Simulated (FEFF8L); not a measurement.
# Fine structure above the Hf L₃ edge of HfTe₃

HfTe₃ (space group P2₁/m, No. 11), with a = 5.947 Å, b = 3.985 Å, c = 10.419 Å and β = 97.8°. The EXAFS of the Hf atoms was computed with FEFF from the structure: scattering paths within 6.1 Å, amplitude factor 1. Left: the oscillations, weighted by k². Right: the size of their Fourier transform over k from 3 to 14.5 1/Å. Ticks at the foot mark the neighbours' distances.

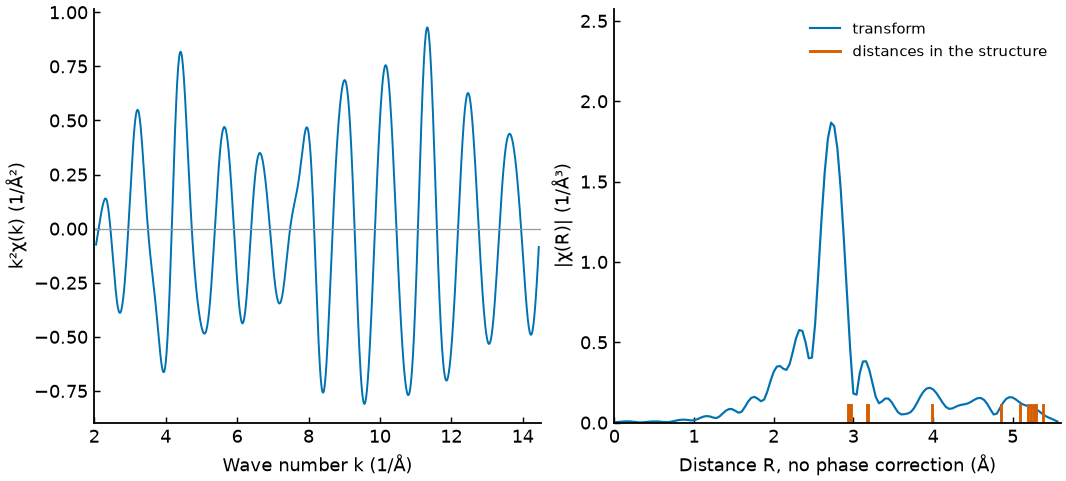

The nearest neighbours are six Te at 2.93 to 2.97 Å, two Te at 3.17 to 3.19 Å, two Hf at 3.98 Å and four Hf at 4.85 Å. The transform's peaks needn't stand at these distances: no phase correction is made, shells interfere, scattering over several neighbours adds peaks of its own, and a heavy neighbour alone can give two peaks. The highest peak lies at 2.73 Å. Thermal motion is put in for 77 K by a Debye model, whose Debye temperature of 130 K is assumed. As all pairs share one Debye temperature, stiff bonds come out too soft and soft ones too stiff. The cell is a computed one, so distances may differ a little from measured ones.

The run (FEFF8L, EXAFS paths, HfTe3, core hole full) took 6.7 s on 1 thread of Arm Neoverse V1, shared host.
